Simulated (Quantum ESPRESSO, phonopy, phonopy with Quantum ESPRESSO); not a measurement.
# Grüneisen parameters and expansion of Be2C (Fm-3m), part 8 of 8

Aim: how the vibrations of Be2C shift with volume, and the expansion that follows.

What experiment has found for this phase:
- heat capacity C_P per formula unit 43.3 J/mol/K near room temperature (given in “High-Throughput Prediction of Finite-Temperature Properties using the Quasi-Harmonic Approximation”, 2016, arXiv:1603.06924)

Quantum ESPRESSO 7.5; DFT LDA, scalar-relativistic, plane waves, GBRV ultrasoft pseudopotentials.

So far. Step 25 (Ground state at this cell, V/V0 1.05): The run ends at a pressure of -9.75 GPa. Step 26 (Zone-centre response): The Born charges sum to zero within 0.029 e; the rest is removed before use. Acoustic frequencies in this log differ from zero by the error of the sum rule, which ph.x does not impose.

The database entry behind the starting cell differs from later determinations by our own check (0.1 to 0.3 % short, probably kX units), so it need not match the best structure at ambient conditions.

**27. A displaced supercell**

One atom (for the harmonic constants) or a pair of atoms (for the cubic ones) is moved by a few hundredths of an ångström; the forces on all atoms give a column of force constants. The threshold is tight because the forces are small.

System of this step: Be2C. It takes space group Cm (No. 8, monoclinic). The conventional cell has a = 10.630 Å, b = 6.137 Å, c = 6.137 Å, α = 90.00°, β = 125.26°, γ = 90.00°. Nearest to Be lie 4 C at 1.86 to 1.90 Å. Nearest to Be lie 4 C at 1.88 Å. Be has 4 C at 1.88 Å nearest. Nearest to Be lie 4 C at 1.88 Å. Farther neighbours are not listed.

Input file disp-00001.in:

```
&CONTROL
  calculation = 'scf'
  prefix      = 'x'
  outdir      = './tmp'
  pseudo_dir  = './pseudo'
  tprnfor     = .true.
  disk_io     = 'none'
/
&SYSTEM
  ibrav       = 0
  nat         = 24
  ntyp        = 2
  ecutwfc     = 45.0
  ecutrho     = 270.0
  occupations = 'fixed'
  nbnd        = 50
/
&ELECTRONS
  conv_thr         = 1.0d-11
  mixing_beta      = 0.7
  electron_maxstep = 100
/
ATOMIC_SPECIES
 Be      9.0122  Be.upf
 C      12.0110  C.upf
CELL_PARAMETERS angstrom
     0.000000000    4.339485877    4.339485877
     4.339485877    0.000000000    4.339485877
     4.339485877    4.339485877    0.000000000
ATOMIC_POSITIONS crystal
 Be     0.128258943   0.125000000   0.125000000
 Be     0.625000000   0.125000000   0.125000000
 Be     0.125000000   0.625000000   0.125000000
 Be     0.625000000   0.625000000   0.125000000
 Be     0.125000000   0.125000000   0.625000000
 Be     0.625000000   0.125000000   0.625000000
 Be     0.125000000   0.625000000   0.625000000
 Be     0.625000000   0.625000000   0.625000000
 Be     0.375000000   0.375000000   0.375000000
 Be     0.875000000   0.375000000   0.375000000
 Be     0.375000000   0.875000000   0.375000000
 Be     0.875000000   0.875000000   0.375000000
 Be     0.375000000   0.375000000   0.875000000
 Be     0.875000000   0.375000000   0.875000000
 Be     0.375000000   0.875000000   0.875000000
 Be     0.875000000   0.875000000   0.875000000
 C      0.000000000   0.000000000   0.000000000
 C      0.500000000   0.000000000   0.000000000
 C      0.000000000   0.500000000   0.000000000
 C      0.500000000   0.500000000   0.000000000
 C      0.000000000   0.000000000   0.500000000
 C      0.500000000   0.000000000   0.500000000
 C      0.000000000   0.500000000   0.500000000
 C      0.500000000   0.500000000   0.500000000
K_POINTS automatic
 4 4 4 0 0 0
```

Command:

```bash
$ OMP_NUM_THREADS=1 mpirun -n 2 pw.x -nk 2 -in disp-00001.in > disp-00001.out
```

Output:

```text
[banner, memory and clock lines left out]
Program PWSCF v.7.5

     Message from routine setup:
     using ibrav=0 with symmetry is DISCOURAGED, use correct ibrav instead

     G-vector sticks info

     bravais-lattice index     =            0
     lattice parameter (alat)  =      11.5972  a.u.
     unit-cell volume          =    1102.9135 (a.u.)^3
     number of atoms/cell      =           24
     number of atomic types    =            2
     number of electrons       =        96.00
[...]
atom    1 type  1   force =     0.00016920   -0.00682691   -0.00682691
     atom    2 type  1   force =    -0.00000103    0.00104563    0.00104563
     atom    3 type  1   force =     0.00055068   -0.00045524    0.00049049
[...]
atom   23 type  2   force =    -0.00002159   -0.00002664   -0.00002664
     atom   24 type  2   force =     0.00002284   -0.00002720   -0.00002720

     Total force =     0.011031     Total SCF correction =     0.000000
     Message from routine punch:
     Nothing written, as per user request (disk_io='none')
[key lines of the parts left out:]
!    total energy              =    -540.64732896 Ry
convergence has been achieved in  15 iterations
```

Elapsed: 4.9 min, on 2 MPI ranks of Arm Neoverse N1, shared host.

**28. Phonons, V/V0 1.05**

This step: DFT LDA, scalar-relativistic, plane waves, GBRV ultrasoft pseudopotentials (phonopy with Quantum ESPRESSO 4.10.0 / 7.5).

Run time: 4.9 min. Hardware: 4 threads; 18 min of CPU time.

No mode is imaginary beyond numerical noise along the path. The highest zone-centre mode (no LO–TO term) moved by -5.7 % for a volume change of +5.0 %.

The time given is that of the 2 pw.x runs on displaced cells behind this step.

**29. Mode Grüneisen parameters**

This step: DFT LDA, scalar-relativistic, plane waves, GBRV ultrasoft pseudopotentials (phonopy 4.10.0).

Numbers from this step:

| Quantity | Value |
| --- | --- |
| share of modes with a negative Grüneisen parameter | 0 |

Mean Grüneisen, by row:

```csv
T (K),heat-capacity-weighted mean,root mean square
50,0.897,0.927
100,1.118,1.174
200,1.212,1.256
300,1.224,1.263
500,1.227,1.263
800,1.226,1.261
```

Table of mean mode Grueneisen parameter by wavenumber:

```csv
wavenumber (cm⁻¹),mean mode Grueneisen parameter
16,-
82,0.811
114,0.865
179,0.811
244,0.853
310,1
342,0.966
408,1.38
473,1.24
505,1.21
570,1.2
636,1.17
668,1.33
734,1.42
799,1.12
864,0.99
896,0.967
962,0.948
```

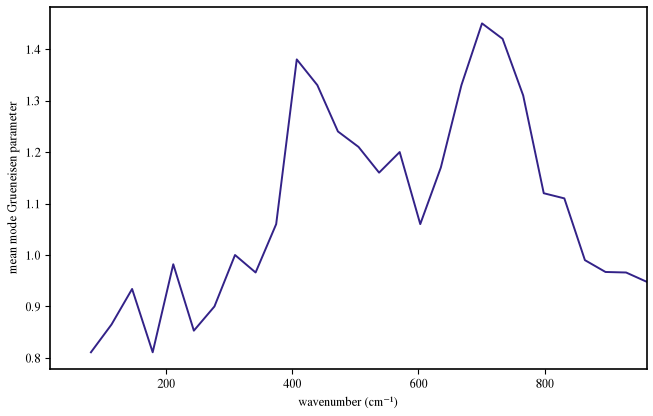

Mean mode Grueneisen parameter against wavenumber.

Volume series, by row:

```csv
V/V0,V (Å³/atom),pressure (GPa),E - E0 (meV/atom),gap (eV),zero-point energy (meV/atom),lowest on the path (cm⁻¹),highest at Gamma without the LO-TO term (cm⁻¹)
0.97,6.291,6.89,4.348,1.22,123.3,0.1,749.5
0.985,6.388,3.3,1.14,1.212,121.1,0.1,736.2
1,6.486,-0.056,0,1.204,118.9,0.1,723.2
1.015,6.583,-3.194,0.847,1.197,116.7,0.1,710.6
1.03,6.68,-6.132,3.571,1.189,114.6,0.1,698
1.05,6.81,-9.75,9.845,1.18,111.8,0.1,681.9
```

The optical frequency at Gamma without the LO-TO term by V/V0:

```csv
V/V0,mode 4 (cm⁻¹),mode 7 (cm⁻¹)
0.9700,712,750
0.9850,693,736
1.0000,675,723
1.0150,658,711
1.0300,641,698
1.0500,618,682
```

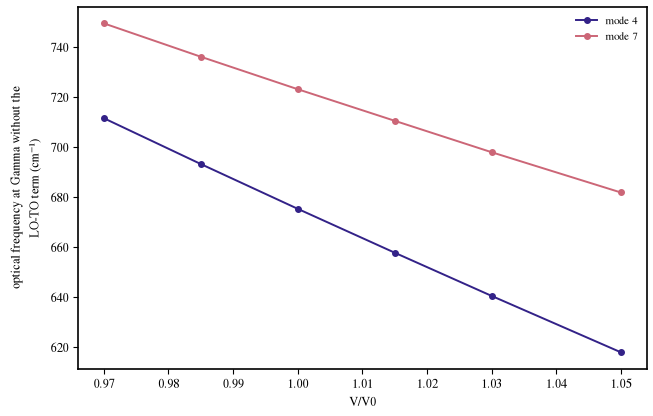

Optical frequency at Gamma without the LO-TO term, plotted against V/V0.

Grüneisen at points, by row:

```csv
point,branch,frequency (cm⁻¹),mode Grüneisen parameter
Γ,4,675.4,1.75
Γ,6,723.2,1.18
Γ,9,965.7,1.04
X,1,427.8,1.74
X,3,447.1,1.61
X,4,626.9,0.78
X,6,758.4,1.6
X,8,802.7,1.08
X,9,977.1,0.81
U,1,433,1.78
U,2,466,1.66
U,3,521.1,1.21
U,4,589.9,0.71
U,5,699.5,1
U,6,752.5,1.62
U,7,758,1.21
U,8,762.6,1.26
U,9,920.3,0.9
K,1,433,1.78
K,2,466,1.66
K,3,521.1,1.21
K,4,589.9,0.71
K,5,699.5,1
K,6,752.5,1.62
K,7,758,1.21
K,8,762.6,1.26
K,9,920.3,0.9
L,1,431.7,0.57
L,3,628,1.26
L,5,654,1.52
L,6,702.7,1.78
L,8,816.6,0.83
L,9,821.4,0.91
W,1,407.4,1.98
W,2,470.7,1.42
W,3,599.1,1.04
W,5,646.9,1.03
W,6,730.1,1.4
W,8,855.8,1.17
W,9,880.5,0.91
```

The printed pressures lie 0.21 GPa below −dE/dV of the same runs on average, in a series that spans 17 GPa: energy and stress disagree, as they do when the basis is incomplete, so the pressures are not converged.

**30. Quasi-harmonic fit by phonopy**

Numbers from this step:

```
volume expansion coefficient at 300 K : 19.54 1e-6/K
isothermal bulk modulus at 300 K      : 205.9 GPa
C_P at 300 K                          : 12.73 J/mol-atom/K
Grüneisen parameter at 300 K          : 1.266
```

Table of energy (each curve on its own zero) by volume; values in meV/atom:

```csv
volume (Å³/atom),static,F at 0 K,F at 300 K,F at 1300 K
6.291,4.35,9.96,10.6,20.9
6.388,1.14,4.49,4.89,11.2
6.486,0,1.14,1.3,3.61
6.583,0.85,-0.16,-0.26,-1.97
6.680,3.57,0.41,0.05,-5.8
6.810,9.84,3.91,3.18,-8.18
```

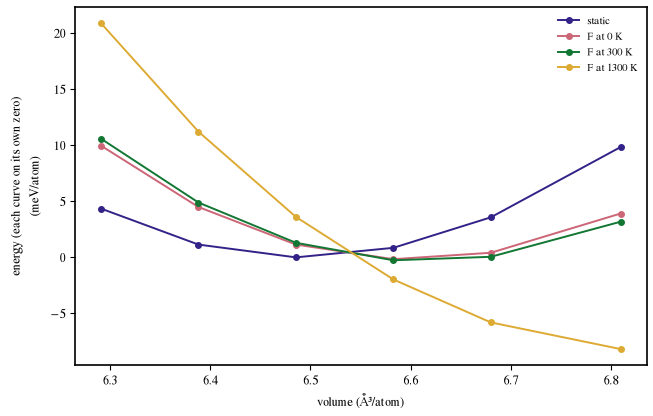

Energy (each curve on its own zero) against volume.

Phonopy-qha, vinet fit of F(V) at each temperature; no electronic free energy. Qha vinet, by row:

```csv
T (K),fitted volume (Å³/atom),alpha_V (1e-6/K),B_T (GPa),C_P (J/mol-atom/K),Grueneisen
100,6.601,1.44,208.6,0.942,1.286
150,6.602,5.13,208.3,3.368,1.259
200,6.605,10.17,207.7,6.66,1.261
250,6.609,15.18,206.9,9.919,1.264
300,6.615,19.54,205.9,12.73,1.266
350,6.622,23.12,204.7,15.02,1.268
400,6.63,26.02,203.5,16.86,1.27
450,6.639,28.37,202.2,18.32,1.272
500,6.649,30.31,200.8,19.49,1.274
550,6.659,31.92,199.4,20.44,1.276
600,6.67,33.29,198,21.23,1.279
650,6.681,34.47,196.5,21.88,1.281
700,6.693,35.51,195.1,22.43,1.284
750,6.705,36.44,193.6,22.91,1.287
800,6.717,37.28,192.1,23.32,1.29
850,6.73,38.06,190.6,23.68,1.293
```

Table of volume expansion coefficient, phonopy-qha, Vinet by temperature:

```csv
temperature (K),"volume expansion coefficient, phonopy-qha, Vinet (1e-6/K)"
75,0.51
125,3.02
200,10.2
250,15.2
325,21.4
375,24.6
450,28.4
500,30.3
575,32.6
625,33.9
700,35.5
750,36.4
825,37.7
875,38.4
```

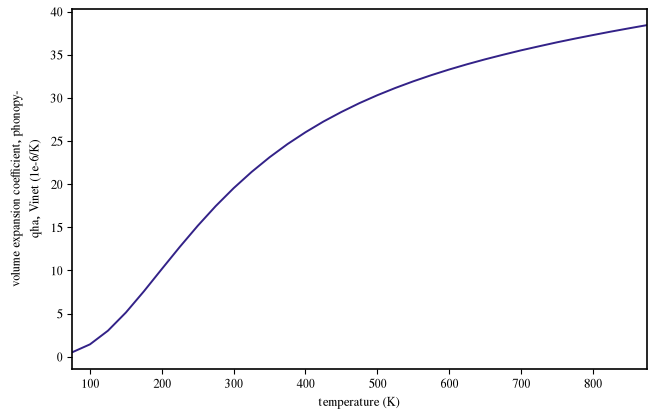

Volume expansion coefficient, phonopy-qha, Vinet, plotted against temperature.

The fit gives a volume expansion of 19.5 × 10⁻⁶/K at 300 K.

**31. Summary of results**

```json
{
 "volume expansion coefficient at 300 K": "19.54 1e-6/K",
 "isothermal bulk modulus at 300 K": "205.9 GPa",
 "C_P at 300 K": "12.73 J/mol-atom/K",
 "Grüneisen parameter at 300 K": "1.266",
 "mean mode Grüneisen parameter at 300 K": "1.22"
}
```

What this shows: Near room temperature Be2C expands by 19.5 × 10⁻⁶/K in volume by LDA, with C_P = 12.7 J/(mol K) per mole of atoms and B_T = 206 GPa. The q-mesh is coarse, and the expansion can converge slowly with it. The table stops at 875 K because beyond it the fitted volume comes within 1 % of the largest computed cell, where the fit loses its support. C_P at room temperature is 51 % of the classical 3R an atom, so the stiffest modes are still partly frozen out. A measured heat capacity per formula unit near room temperature is 43.3 J/mol/K (arXiv:1603.06924); the calculated 38.2 J/mol/K differs by -12 %. The heat-capacity-weighted Grüneisen parameter goes from 0.897 at 50 K to 1.23 at 800 K. Weighting γ by the density of states and each mode's heat capacity at 300 K, modes below 330 cm⁻¹ give about 4 % of the sum of γC that drives the expansion, those up to 660 cm⁻¹ 57 % and the rest 39 %. Among the labelled points γ is largest for branch 1 at W (407 cm⁻¹, 2.0) and smallest for branch 1 at L (432 cm⁻¹, 0.57). The supercell is small: only its own wavevectors are exact, and branches between them are interpolated and can be misplaced. The printed pressures lie 0.21 GPa below −dE/dV of the same runs on average, in a series that spans 17 GPa: energy and stress disagree, as they do when the basis is incomplete, so the pressures are not converged.

[Logs are printed without paths, hosts, clocks, repeated set-up lines and the standing remarks that a program may print on its own settings, such as how far it seeks lower states.]

[Hosts, paths, dates, database ids (printed as entryN), source tags and the programs' standing remarks are cut or masked in the printed files.]

[A step with changed settings may run another functional than the one named; its input shows which.]

[Of the runs on displaced cells, only some may be shown.]
